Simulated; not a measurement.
# Single-point calculation, with input and output: CH$_{4}$

CH$_{4}$, computed with RKS wB97M-V/def2-TZVPP.

The geometry comes from this level: PBE0-D4/def2-TZVP.

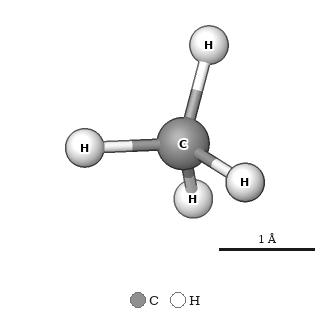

Fig. 1: The structure as given in the input (ball-and-stick view, seen at a tilt). Bond lengths as drawn: C–H 1.09 Å.

Summary

| quantity | value |
| --- | --- |
| outcome | converged |
| total energy | −1101.8652 eV |
| SCF solution under orbital rotations | stable |
| hardware | 8 threads of Intel Xeon @ 2.90GHz, 31 GiB of memory available, shared host |
| peak memory | 0.58 GiB |

Input file
```yaml
crystal:
  periodic: [false, false, false]
  atoms:
    - {symbol: C, position_ang: [1.696159, 0.718612, -0.925097]}
    - {symbol: H, position_ang: [0.936867, 1.072993, -0.228348]}
    - {symbol: H, position_ang: [1.694410, 1.347755, -1.814756]}
    - {symbol: H, position_ang: [2.675287, 0.764460, -0.449153]}
    - {symbol: H, position_ang: [1.477445, -0.310728, -1.207662]}
basis:
  gaussian: {orbitals: def2-TZVPP}
hamiltonian: {xc: {name: wB97M-V}}
```

Run as:
```bash
dft run in.yaml --threads 8 --pin off --events-out ev --progress --plain --max-ram 19148MiB
```

Output
```
Functional definition: wB97M-V
  name "wB97M-V"
  cite "Mardirossian & Head-Gordon, J. Chem. Phys. 144, 214110 (2016) doi:10.1063/1.4952647"
  cite "Becke, J. Chem. Phys. 107, 8554 (1997) doi:10.1063/1.475007"
  cite "Vydrov & Van Voorhis, J. Chem. Phys. 133, 244103 (2010) doi:10.1063/1.3521275"
  # Of w^i u^j: cxij and so on, Table III.
  parameter omega = 0.3/bohr
  parameter cx = 0.15
  parameter cx01 = 1.007
  parameter cx10 = 0.259
  parameter css00 = 0.443
  parameter css04 = -1.437
  parameter css10 = -4.535
  parameter css20 = -3.390
  parameter css43 = 4.278
  parameter cos00 = 1.000
  parameter cos10 = 1.358
  parameter cos20 = 2.924
  parameter cos21 = -8.812
  parameter cos60 = -1.390
  parameter cos61 = 9.142
  parameter b = 6.0
  parameter c = 0.01
  gx(w, u) = 1 - cx + cx01*u + cx10*w
  gss(w, u) = css00 + css04*u^4 + css10*w + css20*w^2 + css43*w^4*u^3
  gos(w, u) = cos00 + cos10*w + (cos20 + cos21*u)*w^2 + (cos60 + cos61*u)*w^6
  exchange = spin_sum(e_x_unif_sr(omega)*gx(b97_w, b97_u_x)) + cx*exact_x_sr(omega) + exact_x_lr(omega)
  correlation = spin_sum(e_c_pw_mod_same_spin*gss(b97_w, b97_u_same))
      + integral(e_c_pw_mod_opposite_spin*gos(b97_w_opposite, b97_u_opposite)) + vv10(b, c)
416 factors; their error is unknown
123 factors; integrals over basis functions are off by at most 1.3e-5 eV
mean field evaluation 1: about -1099.4744 eV, gradient 3.4e1 eV
mean field evaluation 2: about -1100.6515 eV, gradient 2.3e1 eV
mean field evaluation 4: about -1101.8680 eV, gradient 1.1e-1 eV
mean field evaluation 8: about -1101.8652 eV, gradient 3.1e-2 eV
mean field -1101.86517423 eV, -40.4927982818 hartree, gradient 1.9e-5 eV, S^2 0.000000; 0 other end points of the search recorded, 0 dependent functions left out
reference -1101.86520677 eV, -40.4927994779 hartree; 5, 5 occupied and 82, 82 virtual orbitals, 416 factors
Total energy: -1101.86520677 eV, -40.4927994779 hartree
```

Timing: the wB97M-V/def2-TZVPP run behind this (5 atoms in its input) took 0.45 s on 8 threads of Intel Xeon Platinum 8375C. The machine was shared, and the program was a development build.
